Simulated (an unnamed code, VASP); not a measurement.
# CaClF (Rorisite) in two plane-wave programs

One calculation is typed for both programs; each brings its own data sets and cutoff. How far apart do they land?

Main program and level: unnamed code; plane waves, with VASP 6.6.1 beside it; single point at LDA.

## (1) The structure

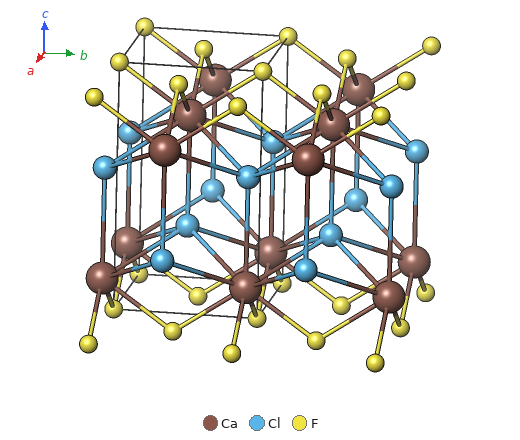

The starting structure, seen slightly off an axis (calcium brown, chlorine blue, fluorine yellow). 2×2×1 cells are drawn. Some periodic images of atoms are drawn too.

As a file:

```cif
data_structure
_symmetry_space_group_name_H-M 'P4/nmm:1'
_symmetry_Int_Tables_number 129
_cell_length_a 3.8940
_cell_length_b 3.8940
_cell_length_c 6.8180
_cell_angle_alpha 90.000
_cell_angle_beta 90.000
_cell_angle_gamma 90.000
_cell_volume 103.38
loop_
_atom_site_label
_atom_site_type_symbol
_atom_site_symmetry_multiplicity
_atom_site_Wyckoff_symbol
_atom_site_fract_x
_atom_site_fract_y
_atom_site_fract_z
_atom_site_occupancy
Ca1 Ca 2 c 0.00000 0.50000 0.80380 1
Cl1 Cl 2 c 0.00000 0.50000 0.35680 1
F1 F 2 a 0.50000 0.50000 0.00000 1
```

## (2) the unnamed code: single point, LDA

The unnamed code runs on its default PAW (the set named soft_2) files.

With cell and atoms fixed, the geometry can't cause a difference; cores, projectors, grids and the points listed under the comparison can.

input.yaml

```yaml
crystal:
  lattice:
    - [3.894, 0.0, 0.0]
    - [0.0, 3.894, 0.0]
    - [0.0, 0.0, 6.818]
  atoms:
    - { symbol: Ca, position: [0.0, 0.5, 0.8038] }
    - { symbol: Ca, position: [0.5, 0.0, 0.1962] }
    - { symbol: Cl, position: [0.0, 0.5, 0.3568] }
    - { symbol: Cl, position: [0.5, 0.0, 0.6432] }
    - { symbol: F, position: [0.5, 0.5, 0.0] }
    - { symbol: F, position: [0.0, 0.0, 0.0] }
hamiltonian:
  xc: lda
  pseudopotentials: { kind: paw }
kpoints:
  mp_grid: { grid: [5, 5, 3] }
scf:
  occupations: { method: gaussian, width: 0.01 }
  n_extra_bands: 5
output:
  forces: true
  stress: true
  eigenvalues: true
```

Command:

```
dft run input.yaml --threads 4 --pin off --max-ram 9216MiB --backend cpu --events-out ev --progress --plain --runs-dir out
```

Numbers of over 12 decimals in the logs are rounded to 6 here.

The program printed:

```text
scf.n_extra_bands = 5 over 24 filled bands (N_el = 48.0): the run solves 29 bands
Engine: dft, aarch64-unknown-linux-gnu
Pseudopotentials: kind: paw
Pseudopotential: Ca, paw, valence charge 10, recommended cutoff 420 eV (normal), Ca.paw
Pseudopotential: Cl, paw, valence charge 7, recommended cutoff 420 eV (normal), Cl.paw
Pseudopotential: F, paw, valence charge 7, recommended cutoff 420 eV (normal), F.paw
Functional definition: SPW92
  exchange = slater_x
  correlation = pw_c
Crystal: 6 atoms, lattice volume = 103.383 Å³
Basis set: ecut = 420 eV, 2063 PW (Γ)
Bands: 29, of which v1, the nominal top of the filled ones, is band 24 counted from 1 (23 counted from 0)
Symmetry: 16 space group operations
Space group: P4/nmm (ITA 129), of the structure as read, at distance tolerance 4.7e-5 Å
k-points: 12 of 75
Non-local potential: Ca, projectors of the file, l = 0: 3, l = 1: 2, l = 2: 2
Non-local potential: Cl, projectors of the file, l = 0: 2, l = 1: 2, l = 2: 2
Non-local potential: F, projectors of the file, l = 0: 2, l = 1: 2, l = 2: 1
PAW form: soft (Blöchl's): semilocal exchange-correlation on the pseudo side does not see the compensation charge
PAW frozen core: Ca, regenerated for the run's functional, and the local potential with it (the file was generated under x = pbe(κ = 0.804, μ = 0.219515), c = pbe(β = 0.066725))
PAW frozen core: Cl, regenerated for the run's functional, and the local potential with it (the file was generated under x = pbe(κ = 0.804, μ = 0.219515), c = pbe(β = 0.066725))
PAW frozen core: F, regenerated for the run's functional, and the local potential with it (the file was generated under x = pbe(κ = 0.804, μ = 0.219515), c = pbe(β = 0.066725))
PAW one-centre angular grid: Ca, 110 points (default); XC on 64 Gauss nodes
PAW one-centre angular grid: Cl, 110 points (default); XC on 64 Gauss nodes
PAW one-centre angular grid: F, 110 points (default); XC on 64 Gauss nodes
Initial density: superposition of atomic densities (neutral atoms: chi_scale 0, normalization atom), corrected by the library's trained network
Initial wavefunctions: pseudopotential atomic-orbital guess
Functional: x = slater, c = lda
SCF iter   1: F=—  HF=-7234.906033 eV  |F-HF|=—  |Δ(HF+E_count)|=         —  Δρ=1.40e-2  dr2=1.58e-1  ethr=1.77e-3  ⟨swp⟩=9.0  Hψ=1878  notcnv=0
preconditioner: auto → Resta (q_TF=auto, 2.401 Å⁻¹)  ε∞=3.3  [insulator: Δε(μ)=5.253 eV  Ē_g=16.073 eV  σ=0.010 eV  W_gap=1.00  n_scr=20 (ndim 8)  ℏωp=24.2 eV  f_vac=0.000  D(μ)=0.00/eV (n_scr^D=0)  ε∞_Penn≈3.3]
SCF iter   2: F=—  HF=-7234.862916 eV  |F-HF|=—  |Δ(HF+E_count)|=   4.31e-2  Δρ=4.90e-3  dr2=1.40e-2  ethr=3.28e-4  ⟨swp⟩=2.1  Hψ=753  notcnv=0  defer=11
SCF iter   3: F=—  HF=-7234.859534 eV  |F-HF|=—  |Δ(HF+E_count)|=   3.38e-3  Δρ=2.14e-3  dr2=3.35e-3  ethr=2.92e-5  ⟨swp⟩=2.1  Hψ=529  notcnv=0  defer=12
SCF iter   4: F=—  HF=-7234.858711 eV  |F-HF|=—  |Δ(HF+E_count)|=   8.23e-4  Δρ=3.76e-4  dr2=8.19e-5  ethr=6.99e-6  ⟨swp⟩=2.7  Hψ=600  notcnv=0  defer=12
SCF iter   5: F=—  HF=-7234.858710 eV  |F-HF|=—  |Δ(HF+E_count)|=   2.52e-7  Δρ=6.22e-5  dr2=2.25e-6  ethr=1.71e-7  ⟨swp⟩=1.1  Hψ=350  notcnv=0  defer=12
SCF iter   6: F=-7234.858712 eV  HF=-7234.858712 eV  |F-HF|=2.83e-8  |Δ(HF+E_count)|=   1.24e-6  Δρ=1.03e-5  dr2=8.17e-8  ethr=2.08e-10  ⟨swp⟩=7.9  Hψ=1733  notcnv=0
SCF 1 converged in 6 iterations: F = -7234.858712 eV  dr2 = 8.17e-8
  greatest PAW one-centre occupation: 0.996 electrons in one spin orbital (limit 2), on the Ca atom at site 1 (counted from 0), in its partial waves of l = 0
SCF converged after 6 iterations
Free energy (F): -7234.858712 eV
Harris-Foulkes:  -7234.858712 eV  (|F-HF|=2.83e-8)
Internal energy: -7234.858712 eV  (E = F + TS)
E sigma→0 (E₀):  -7234.858712 eV
Fermi energy:    7.150580 eV
--- Per-component energies (eV) ---
  E_band       = -342.410511
  E_kinetic    = 1287.838621
  E_local      = -3232.606618  (includes V_loc(G=0)·N_el)
  E_nonlocal   = 344.825701
  E_hartree    = 1153.725893
  E_xc         = -640.587226
  E_vxc        = -787.920888  (∫ρ·V_xc dr)
  E_paw        = -3257.719402  (= ΣΔE_a)
  E_vpaw       = -261.998635  (= ΣTr[D̂ρ^β])
  E_aug_tail   = 0.004207  (compensation charges beyond the density's cutoff)
  E_ewald      = -2891.513706
  E_core_change = 1.173818  (= ΣΔE_core)
  E_smearing   = -0.000000  (= −TS)
  E_closure    = -0.000000  (closes the sum)
  Σ components = -7234.858712   (vs F -7234.858712, Δ=0.00e0)
--- Forces (eV/Å), atoms counted from 1 ---
  atom   1  Ca     0.00000000     0.00000000     0.32129374
  atom   2  Ca     0.00000000     0.00000000    -0.32129374
  atom   3  Cl     0.00000000     0.00000000    -0.07154475
  atom   4  Cl     0.00000000     0.00000000     0.07154475
  atom   5  F      0.00000000     0.00000000    -0.00000000
  atom   6  F      0.00000000     0.00000000     0.00000000
  max |Σ_I F_I| component: 2.08e-17 eV/Å
--- Stress (GPa, compression-positive) ---
       -5.661422       0.000000       0.000000
        0.000000      -5.661422       0.000000
        0.000000       0.000000      -5.368027
  P = ⅓ Tr σ = -5.5636 GPa (-55.636 kbar)
--- Band table (eV; the first three rows and the last of 12) ---
  k-point 0: bands = [... 20 lower, 3.3487, 4.3868, 4.4570, 4.4570, 9.8441, 10.4358, 10.8046, 11.2832, ... 1 higher]
  k-point 1: bands = [... 20 lower, 3.4206, 3.9661, 4.4340, 4.4340, 10.1613, 11.0192, 11.1292, 11.3009, ... 1 higher]
  k-point 2: bands = [... 20 lower, 3.4291, 4.0308, 4.3221, 4.3938, 10.4831, 10.9861, 11.1703, 11.3441, ... 1 higher]
  k-point 11: bands = [... 20 lower, 3.4302, 3.7452, 3.8231, 4.0203, 11.5349, 11.6066, 11.8913, 12.0251, ... 1 higher]
```

The job ended after 1.4 s (4 threads of Arm Neoverse N1, shared host; peak memory 0.35 GiB; 4.2 s of CPU time).

The run ends at a pressure of -5.56 GPa, with forces up to 0.32 eV/Å.

## (3) VASP: single point, LDA

The same cell, functional (in two slightly different forms), mesh and smearing now go to VASP, with its own data sets and cutoff.

Lines of VASP's logs that name or quote its potential files are left out.

INCAR

```
SYSTEM = CaClF
PREC = Accurate
ENCUT = 520
EDIFF = 1E-07
NELM = 100
ISMEAR = 0
SIGMA = 0.01
LREAL = .FALSE.
ALGO = Normal
GGA = CA
NBANDS = 30
LORBIT = 11
LWAVE = .FALSE.
LCHARG = .FALSE.
KPAR = 2
```

POSCAR

```
CaClF
1.0
    3.8940000000      0.0000000000      0.0000000000
    0.0000000000      3.8940000000      0.0000000000
    0.0000000000      0.0000000000      6.8180000000
Ca Cl F
2 2 2
Direct
    0.0000000000      0.5000000000      0.8038000000
    0.5000000000      0.0000000000      0.1962000000
    0.0000000000      0.5000000000      0.3568000000
    0.5000000000      0.0000000000      0.6432000000
    0.5000000000      0.5000000000      0.0000000000
    0.0000000000      0.0000000000      0.0000000000
```

KPOINTS

```
Automatic mesh
0
Gamma
5 5 3
0 0 0
```

The projector-augmented-wave data sets are Ca_sv, Cl and F (PBE family, release 64).

Command:

```
mpirun -np 2 vasp_std
```

The program printed:

```text
[banner, memory and clock lines left out]
running    2 mpi-ranks, on    1 nodes
 distrk:  each k-point on    1 cores,    2 groups
 distr:  one band on    1 cores,    1 groups

 POSCAR found type information on POSCAR CaClF
 POSCAR found :  3 types and       6 ions
|                                                                             |
|               ----> ADVICE to this user running VASP <----                  |
|                                                                             |
|     You enforced a specific xc type in the INCAR file but a different       |
|     [... a line on the potential file left out ...]
|     I HOPE YOU KNOW WHAT YOU ARE DOING!                                     |
|                                                                             |

 LDA part: xc-table for (Slater(with rela. corr.)+CA(PZ))
 , standard interpolation
 POSCAR, INCAR and KPOINTS ok, starting setup
 FFT: planning ... GRIDC
 FFT: planning ... GRID_SOFT
 FFT: planning ... GRID
 WAVECAR not read
 entering main loop
       N       E                     dE             d eps       ncg     rms          rms(c)
DAV:   1     0.463387426019E+03    0.46339E+03   -0.24079E+04   720   0.155E+03
DAV:   2    -0.659665007446E+00   -0.46405E+03   -0.44733E+03   934   0.419E+02
DAV:   3    -0.333590631007E+02   -0.32699E+02   -0.32597E+02   992   0.108E+02
DAV:   4    -0.348585450107E+02   -0.14995E+01   -0.14978E+01  1208   0.181E+01
DAV:   5    -0.348977281285E+02   -0.39183E-01   -0.39176E-01   948   0.246E+00    0.879E+00
DAV:   6    -0.335846999711E+02    0.13130E+01   -0.62542E+00   874   0.135E+01    0.434E+00
DAV:   7    -0.335331148960E+02    0.51585E-01   -0.52617E-01  1138   0.411E+00    0.224E+00
DAV:   8    -0.334974037533E+02    0.35711E-01   -0.79044E-02   868   0.201E+00    0.434E-01
DAV:   9    -0.334941662522E+02    0.32375E-02   -0.21827E-02  1066   0.103E+00    0.145E-01
DAV:  10    -0.334945223664E+02   -0.35611E-03   -0.42142E-03   936   0.347E-01    0.895E-02
DAV:  11    -0.334944982147E+02    0.24152E-04   -0.22220E-04  1058   0.755E-02    0.629E-02
DAV:  12    -0.334944923669E+02    0.58479E-05   -0.30387E-04   960   0.119E-01    0.254E-02
DAV:  13    -0.334944836274E+02    0.87395E-05   -0.52713E-05   970   0.557E-02    0.463E-03
DAV:  14    -0.334944841004E+02   -0.47302E-06   -0.63981E-06   888   0.131E-02    0.226E-03
DAV:  15    -0.334944840922E+02    0.82136E-08   -0.59401E-07   794   0.444E-03
   1 F= -.33494484E+02 E0= -.33494484E+02  d E =-.172413E-63
```

Parts of OUTCAR (step 3):

```text
ion  position               nearest neighbor table
   1  0.000  0.500  0.804-   5 2.36   6 2.36   6 2.36   5 2.36
   2  0.500  0.000  0.196-   5 2.36   6 2.36   5 2.36   6 2.36
   3  0.000  0.500  0.357-
   4  0.500  0.000  0.643-
   5  0.500  0.500  0.000-   1 2.36   2 2.36   2 2.36   1 2.36
   6  0.000  0.000  0.000-   1 2.36   2 2.36   1 2.36   2 2.36

  LATTYP: Found a simple tetragonal cell.
 ALAT       =     3.8940000000
 C/A-ratio  =     1.7508988187

 Subroutine GETGRP returns: Found 16 space group operations
 (whereof  8 operations were pure point group operations)

The static configuration has the point symmetry D_2d.
 The point group associated with its full space group is D_4h.

 Found     12 irreducible k-points:

   k-points           NKPTS =     12   k-points in BZ     NKDIM =     12   number of bands    NBANDS=     30

   dimension x,y,z NGX =    30 NGY =   30 NGZ =   54
   dimension x,y,z NGXF=    60 NGYF=   60 NGZF=  108

   ENCUT  =  520.0 eV  38.22 Ry    6.18 a.u.   7.24  7.24 12.68*2*pi/ulx,y,z

   NELECT =      48.0000    total number of electrons

 k-points in reciprocal lattice and weights: Automatic mesh
   0.00000000  0.00000000  0.00000000       0.013
   0.20000000  0.00000000  0.00000000       0.053
   0.40000000  0.00000000  0.00000000       0.053
   0.20000000  0.20000000  0.00000000       0.053
   0.40000000  0.20000000  0.00000000       0.107
   0.40000000  0.40000000  0.00000000       0.053
   0.00000000  0.00000000  0.33333333       0.027
   0.20000000  0.00000000  0.33333333       0.107
   0.40000000  0.00000000  0.33333333       0.107
   0.20000000  0.20000000  0.33333333       0.107
   0.40000000  0.20000000  0.33333333       0.213
   0.40000000  0.40000000  0.33333333       0.107

 average (electrostatic) potential at core
       1 -45.3310       2 -45.3310       3 -92.0316       4 -92.0316       5 -75.9974
       6 -75.9974

 E-fermi :   1.0973

 k-point     1 :       0.0000    0.0000    0.0000
  band No.  band energies     occupation
    ...
     20      -0.1326      2.00000
     21      -0.1326      2.00000
     22       0.9096      2.00000
     23       0.9798      2.00000
     24       0.9798      2.00000
     25       6.3691      0.00000
     26       6.9695      0.00000
     27       7.3319      0.00000
     28       7.8048      0.00000
     29       8.0053      0.00000
    ...

 k-point     2 :       0.2000    0.0000    0.0000
  band No.  band energies     occupation
    ...
     20      -0.3914      2.00000
     21      -0.0524      2.00000
     22       0.5524      2.00000
     23       0.8440      2.00000
     24       0.9153      2.00000
     25       7.0088      0.00000
     26       7.5097      0.00000
     27       7.7001      0.00000
     28       7.8656      0.00000
     29       8.0515      0.00000
    ...

 k-point     3 :       0.4000    0.0000    0.0000
  band No.  band energies     occupation
    ...
     20      -0.6501      2.00000
     21       0.1841      2.00000
     22       0.5257      2.00000
     23       0.5323      2.00000
     24       0.7844      2.00000
     25       7.4112      0.00000
     26       7.4960      0.00000
     27       7.8000      0.00000
     28       7.9949      0.00000
     29       8.2616      0.00000
    ...

  Total       -3.5235670     -3.5235670     -3.3541288      0.0000000      0.0000000      0.0000000
  in kB      -54.6064851    -54.6064851    -51.9806160      0.0000000      0.0000000      0.0000000
  external PRESSURE =     -53.7311954 kB  Pullay stress =       0.0000000 kB

  energy-cutoff  :      520.00
  volume of cell :      103.38
      direct lattice vectors                 reciprocal lattice vectors
     3.894000000  0.000000000  0.000000000     0.256805342  0.000000000  0.000000000
     0.000000000  3.894000000  0.000000000     0.000000000  0.256805342  0.000000000
     0.000000000  0.000000000  6.818000000     0.000000000  0.000000000  0.146670578

 POSITION                                       TOTAL-FORCE (eV/Angst)
 -----------------------------------------------------------------------------------
      0.00000      1.94700      5.48031         0.000000      0.000000      0.277624
      1.94700      0.00000      1.33769         0.000000     -0.000000     -0.277624
      0.00000      1.94700      2.43266         0.000000     -0.000000     -0.065839
      1.94700      0.00000      4.38534         0.000000      0.000000      0.065839
      1.94700      1.94700      0.00000         0.000000      0.000000      0.000000
      0.00000      0.00000      0.00000         0.000000     -0.000000      0.000000
 -----------------------------------------------------------------------------------
    total drift:                                0.000000      0.000000     -0.000000

  FREE ENERGIE OF THE ION-ELECTRON SYSTEM (eV)
  ---------------------------------------------------
  free  energy   TOTEN  =       -33.4944840922 eV

  energy  without entropy=      -33.4944840922  energy(sigma->0) =      -33.49448409

 total charge
# of ion       s       p       d       tot
------------------------------------------
    1        2.018   5.846   0.208   8.071
    2        2.018   5.846   0.208   8.071
    3        1.576   3.516   0.000   5.092
    4        1.576   3.516   0.000   5.092
    5        1.725   4.354   0.000   6.079
    6        1.725   4.354   0.000   6.079
--------------------------------------------------
tot         10.637  27.432   0.417  38.486

[... 3 further parts left out ...]
```

The run ends at a pressure of -5.37 GPa, with forces up to 0.28 eV/Å.

## (4) Differences

Known differences besides the PAW data sets themselves: the two LDA forms differ slightly; the cutoff is 420 eV in the unnamed code and 520 eV in VASP; the unnamed code makes its cores anew for this functional, VASP keeps those of its PBE data sets. Total energies have different zeros and are not compared.

Both answers:

```tsv
quantity	unnamed code	VASP	difference
pressure (GPa)	-5.56	-5.37	-0.19
gap on the k mesh (eV)	5.387	5.389	-0.002
```

Forces (eV/Å; atoms numbered as in POSCAR):

```tsv
atom	unnamed code x, y, z	VASP x, y, z
Ca1	0.000, 0.000, 0.321	0.000, 0.000, 0.278
Ca2	0.000, 0.000, -0.321	0.000, 0.000, -0.278
Cl3	0.000, 0.000, -0.072	0.000, 0.000, -0.066
Cl4	0.000, 0.000, 0.072	0.000, 0.000, 0.066
F5	0.000, 0.000, 0.000	0.000, 0.000, 0.000
F6	0.000, 0.000, 0.000	0.000, 0.000, 0.000
```

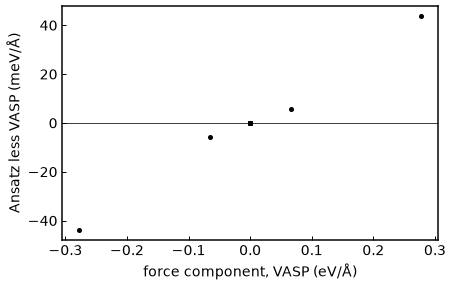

Difference of the force components against their size.

The forces differ by 15 meV/Å r.m.s., which is 15.4 % of the r.m.s. force of 0.10 eV/Å (both taken over all components). The unnamed code's pressure holds a Pulay correction of 0.33 GPa; VASP's holds none.

## (5) Looking for the cause

The difference is large enough to ask for its cause, so further runs change the set-up of one program at a time, as the table lists.

```tsv
run	r.m.s. force difference (meV/Å)
as above	15
cores kept as stored, as VASP does, whose cores stay as stored	14
The unnamed code's all-electron LAPW method	14
The unnamed code's larger PAW set (cutoff 1300 eV)	15
norm-conserving potentials (cutoff 1143 eV)	20
```

Wall times of the further runs, in the table's order: the unnamed code 1.3 s, the unnamed code 9.7 s, the unnamed code 11 s and the unnamed code 6.9 s, on 4 threads of Arm Neoverse N1, shared host.

## (6) What came out

```
r.m.s. force difference (single point, LDA) : 15 meV/Å
```

What this shows: The r.m.s. force difference is 15 meV/Å (single point, LDA), beyond the 12 meV/Å picked in this series as the mark of a large difference. For single point, LDA: no further run halves the r.m.s. force difference; only the unnamed code's side was varied. The all-electron run, which needs no data set, lies 14 meV/Å from VASP, against 15 for the unnamed code's PAW result. Differences of this kind measure data sets and numerical settings, not the functional's error against experiment.

[Lines on the potential files, build, host, timing and source positions are cut from VASP's logs without a mark.]

[Logs are printed without paths, hosts, clocks, repeated set-up lines and the standing remarks that a program may print on its own settings, such as how far it seeks lower states.]

[Hosts, paths, dates, database ids (printed as entryN), source tags and the programs' standing remarks are cut or masked in the printed files.]
